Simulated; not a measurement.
Single-point calculation, with input and output: AlRu

The run: single-point calculation of AlRu (Pm-3m, 2 atoms in the cell). Method and program: DFT PBE, scalar-relativistic, plane waves, PAW, no spin polarisation.

The structure derives from an entry of the Crystallography Open Database. It belongs to a series of runs on one base structure; here: volume 13.575 Å³/atom.

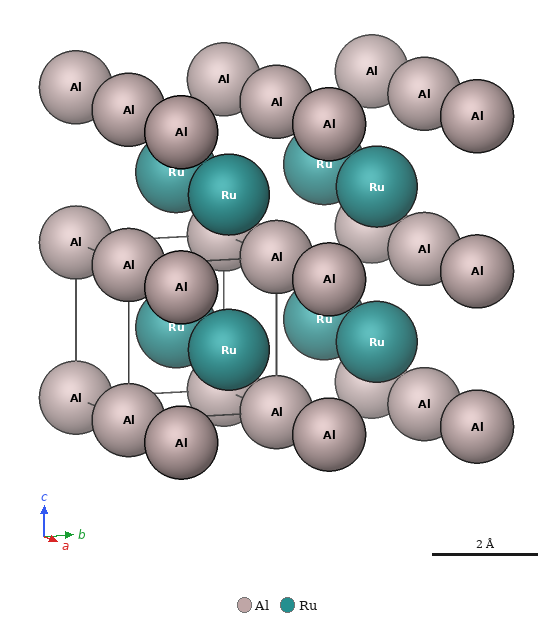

The structure (spheres-only view of the cell of the calculation, repeated 2 × 2 × 2, seen slightly off an axis).

Input file
```yaml
crystal:
  lattice:
    - [3.0055356711, 0.0, 0.0]
    - [0.0, 3.0055356711, 0.0]
    - [0.0, 0.0, 3.0055356711]
  atoms:
    - { symbol: Al, position: [0.0, 0.0, 0.0] }
    - { symbol: Ru, position: [0.5, 0.5, 0.5] }
basis:
  ecutwfc: 420
  ecutrho_ratio: 4
kpoints:
  mp_grid: { grid: [12, 12, 12] }
hamiltonian:
  xc: pbe
scf:
  occupations: { method: gaussian, width: 0.05 }
output:
  forces: true
  stress: true
  eigenvalues: true
```

Hardware: 8 threads of Intel Xeon @ 2.50GHz (Skylake/Cascade Lake), 189 GiB of memory available, shared host.

Run as:
```bash
dft run input.yaml --threads 8 --pin off --max-ram 15360MiB --backend cpu --events-out ev --progress --plain --runs-dir out
```

Log
```
Engine: dft, x86_64-unknown-linux-gnu
Pseudopotentials: kind: paw
Pseudopotential: Al, paw, valence charge 3, recommended cutoff 420 eV (normal), Al.paw
Pseudopotential: Ru, paw, valence charge 16, recommended cutoff 420 eV (normal), Ru.paw
Functional definition: PBE
  parameter kappa = 0.804
  parameter beta = 0.06672455060314922
  exchange = pbe_x(kappa = kappa, mu = beta*pi^2/3)
  correlation = pbe_c(beta = beta)
Crystal: 2 atoms, lattice volume = 27.150 Å³
Basis set: ecut = 420 eV, 515 PW (Γ), exchange–correlation on 48×48×48 points (8 copies of the dense FFT grid, shifted against one another)
Bands: 14, of which v1, the nominal top of the filled ones, is band 10 counted from 1 (9 counted from 0)
Symmetry: 48 space group operations
Space group: Pm-3m (ITA 221), of the structure as read, at distance tolerance 3.0e-5 Å
k-points: 84 of 1728
Non-local potential: Al, projectors of the file, l = 0: 2, l = 1: 2, l = 2: 1
Non-local potential: Ru, projectors of the file, l = 0: 3, l = 1: 2, l = 2: 2, l = 3: 1
PAW form: soft (Blöchl's): semilocal exchange-correlation on the pseudo side does not see the compensation charge
PAW one-centre angular grid: Al, 110 points (default); XC on 64 Gauss nodes
PAW one-centre angular grid: Ru, 590 points (default); XC on 64 Gauss nodes
Initial density: superposition of atomic densities (neutral atoms: chi_scale 0, normalization atom), corrected by the library's trained network
Initial wavefunctions: pseudopotential atomic-orbital guess
Functional: x = pbe(κ = 0.804, μ = 0.2195149727645171), c = pbe(β = 0.06672455060314922)
SCF iter   1: F=—  HF=-6417.475383 eV  |F-HF|=—  |Δ(HF+E_count)|=         —  Δρ=4.11e-3  dr2=3.94e-3  ethr=1.77e-3  ⟨swp⟩=5.2  Hψ=6285  notcnv=0
preconditioner: auto → none  [metal: Δε(μ)=0.015 eV  Ē_g=8.758 eV  σ=0.050 eV  W_gap=0.17  n_scr=6 (ndim 8)  ℏωp=23.6 eV  f_vac=0.000  D(μ)=1.75/eV (n_scr^D=18)  sad-step TF]
SCF iter   2: F=—  HF=-6417.474859 eV  |F-HF|=—  |Δ(HF+E_count)|=   5.24e-4  Δρ=2.39e-3  dr2=1.57e-3  ethr=2.07e-5  ⟨swp⟩=2.0  Hψ=2062  notcnv=0  defer=3
SCF iter   3: F=—  HF=-6417.474575 eV  |F-HF|=—  |Δ(HF+E_count)|=   2.84e-4  Δρ=2.82e-4  dr2=1.70e-5  ethr=8.25e-6  ⟨swp⟩=2.0  Hψ=1437  notcnv=0  defer=3
SCF iter   4: F=—  HF=-6417.474551 eV  |F-HF|=—  |Δ(HF+E_count)|=   2.44e-5  Δρ=8.47e-5  dr2=9.96e-7  ethr=8.94e-8  ⟨swp⟩=2.0  Hψ=1490  notcnv=0  defer=3
iter 5 did not close the SCF: its close was put off for the readings that it lacked (scf_convergence_deferred on its scf_iter line)
SCF iter   5: F=-6417.474551 eV  HF=-6417.474551 eV  |F-HF|=3.72e-9  |Δ(HF+E_count)|=   1.01e-8  Δρ=1.09e-5  dr2=1.00e-8  ethr=5.24e-9  ⟨swp⟩=2.5  Hψ=1930  notcnv=0  defer=3
SCF iter   6: F=-6417.474551 eV  HF=-6417.474551 eV  |F-HF|=7.64e-11  |Δ(HF+E_count)|=  2.89e-10  Δρ=1.91e-6  dr2=2.21e-10  ethr=5.28e-11  ⟨swp⟩=3.2  Hψ=3846  notcnv=0
SCF 1 converged in 6 iterations: F = -6417.474551 eV  dr2 = 2.21e-10
  greatest PAW one-centre occupation: 0.998 electrons in one spin orbital (limit 2), on the Ru atom at site 1 (counted from 0), in its partial waves of l = 0
```

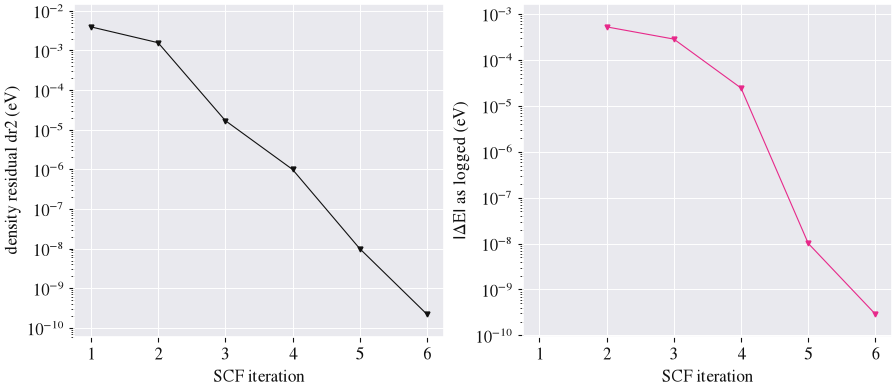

Convergence of the self-consistent field: density residual dr2 and size of the energy change against the SCF iteration. The residual falls at every step.

```
SCF converged after 6 iterations
Free energy (F): -6417.474551 eV
Harris-Foulkes:  -6417.474551 eV  (|F-HF|=7.64e-11)
Internal energy: -6417.472430 eV  (E = F + TS)
E sigma→0 (E₀):  -6417.473490 eV
Entropy (-TS):   -0.002121 eV (-1.061 meV/atom)
Fermi energy:    15.835334 eV
--- Per-component energies (eV) ---
  E_band       = -124.468556
  E_kinetic    = 542.521308
  E_local      = -1811.319534  (includes V_loc(G=0)·N_el)
  E_nonlocal   = 354.514660
  E_hartree    = 643.492430
  E_xc         = -231.956289
  E_vxc        = -270.368604  (∫ρ·V_xc dr)
  E_paw        = -3929.150396  (= ΣΔE_a)
  E_vpaw       = -226.800770  (= ΣTr[D̂ρ^β])
  E_aug_tail   = -0.000169  (compensation charges beyond the density's cutoff)
  E_ewald      = -1985.574440
  E_smearing   = -0.002121  (= −TS)
  E_closure    = -0.000000  (closes the sum)
  Σ components = -6417.474551   (vs F -6417.474551, Δ=0.00e0)
--- Forces (eV/Å), atoms counted from 1 ---
  atom   1  Al    -0.00000000     0.00000000    -0.00000000
  atom   2  Ru     0.00000000     0.00000000     0.00000000
  max |Σ_I F_I| component: 5.19e-29 eV/Å
--- Stress (GPa, compression-positive) ---
       -0.470866      -0.000000       0.000000
        0.000000      -0.470866       0.000000
        0.000000       0.000000      -0.470866
  P = ⅓ Tr σ = -0.4709 GPa (-4.709 kbar)
--- Band table (eV; the first three rows and the last of 84) ---
  k-point 0: bands = ["-55.9469", "-25.8988", "-25.8988", "-25.8988", "6.2660", "12.3554", "12.3554", "16.0180", "16.0180", "16.0180", "21.8590", "21.8590", "21.8590", "26.6936"]
  k-point 1: bands = ["-55.9459", "-25.9123", "-25.8977", "-25.8977", "6.3973", "12.3991", "12.4013", "15.8563", "15.8563", "16.0340", "21.2255", "22.1215", "22.1215", "26.4062"]
  k-point 2: bands = ["-55.9432", "-25.9489", "-25.8947", "-25.8947", "6.7835", "12.4780", "12.5310", "15.4643", "15.4643", "16.0781", "19.9950", "22.8159", "22.8159", "25.6858"]
  k-point 83: bands = ["-55.9037", "-26.0509", "-26.0509", "-26.0509", "11.2939", "11.2939", "11.2939", "17.4384", "17.4384", "18.3407", "19.9435", "19.9435", "19.9435", "24.2486"]
```

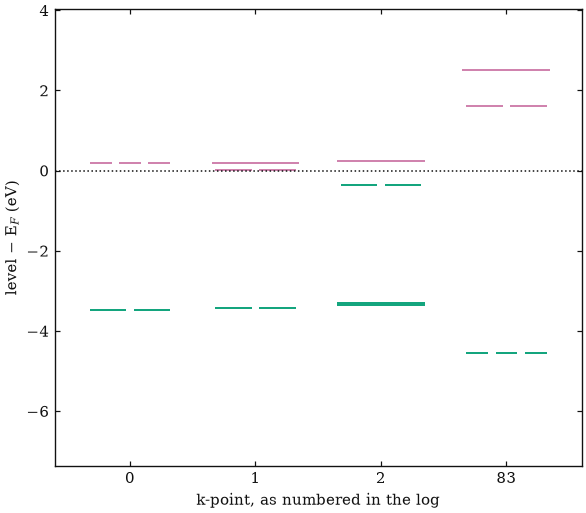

Kohn–Sham levels near the Fermi level (dotted) at the few k-points that the log prints; levels within 0.02 eV of each other stand side by side. The system is metallic on the full mesh.

Summary

```tsv
quantity	value
outcome	converged
space group (tolerance 0.01 Å)	Pm-3m (221)
electrons treated	19
free energy	−6417.4746 eV
Fermi energy	15.835 eV
gap on the k-point mesh	none (metallic)
pressure	−0.47 GPa
largest force (length of the vector)	under 0.001 eV/Å
wall time	1.9 s (CPU time 4.5 s)
peak memory	0.35 GiB
```
